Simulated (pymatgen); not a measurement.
# From powder lines to a crystal structure

A compound of barium and fluorine in the ratio 1 : 2, with a density of 4.89 g/cm³, gives this powder pattern with X-rays of 1.39222 Å. What is its structure?

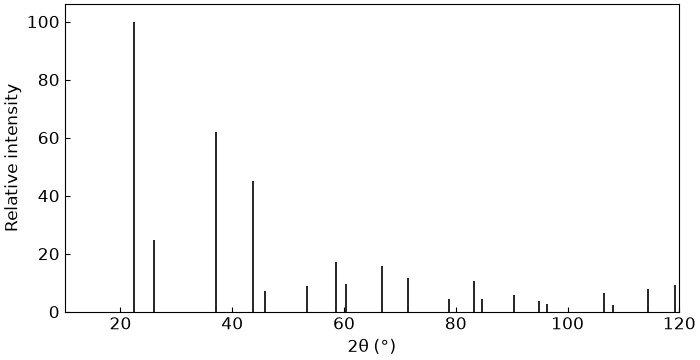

## Solution

1. With X-rays of 1.39222 Å the first seven lines stand at 2θ = 22.43°, 25.95°, 37.03°, 43.72°, 45.78°, 53.37° and 58.60°. Their sin² θ stand to each other as 3, 4, 8, 11, 12, 16 and 19, sums of three squares. Only lines with all indices odd or all even occur, so the lattice is face-centred cubic, with a = 6.200 Å.
2. A formula unit weighs 175.3 g/mol. With the density of 4.89 g/cm³ the cell holds ρa³N_A/M = 4.00 of them, so four.
3. The four barium atoms take the points of the face-centred lattice. Eight fluorine atoms fit where a cubic cell has eight equal places of high symmetry, at the quarters of its diagonals.

BaF₂ has the fluorite structure, space group Fm3̄m, a = 6.200 Å. Each fluorine atom has four barium neighbours at √3a/4 = 2.68 Å. (The pattern is a simulation.)

Measured cost: 2.8 s on 1 thread of Arm Neoverse N1, shared host (pymatgen, X-ray powder pattern, BaF2).
